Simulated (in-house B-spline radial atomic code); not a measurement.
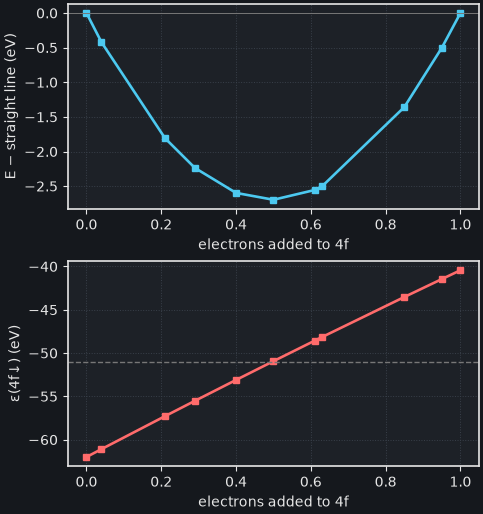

All numbers are computed, not measured: non-relativistic BLYP, spin-polarised, spherical fractional occupations, point nucleus, basis-set limit (an in-house B-spline radial code). The occupation of the 4f shell is varied from Yb⁴⁺ ([Xe] 4f12 (high spin)) to Yb³⁺ ([Xe] 4f13 (high spin)), with spherical fractional occupations. The plot shows the total energy less the straight line between the end points, and the eigenvalue of 4f↓ (the dashed line is minus the energy to take the whole electron out).

### Describe the curve.

The curve is convex (below the straight line), with the largest deviation among the points computed, −2.70 eV, at 0.5. The end points differ by 51.0 eV, the energy to take the electron out. The eigenvalue, which is the slope of the energy (Janak's theorem), moves from −62.0 eV at 0 to −40.4 eV at 1; for a straight line it would stay constant, and a parabola would sag by an eighth of this change, scaled to a whole electron, 2.70 eV. Convexity is the mark of the delocalisation error, which puts fractional charges too low; for p, d and f shells the spherical spreading of the fraction adds to it.

Time and hardware: 11 timed runs behind this took 0.18 to 0.41 s of wall time each (median 0.21 s), on one thread (processor not recorded).
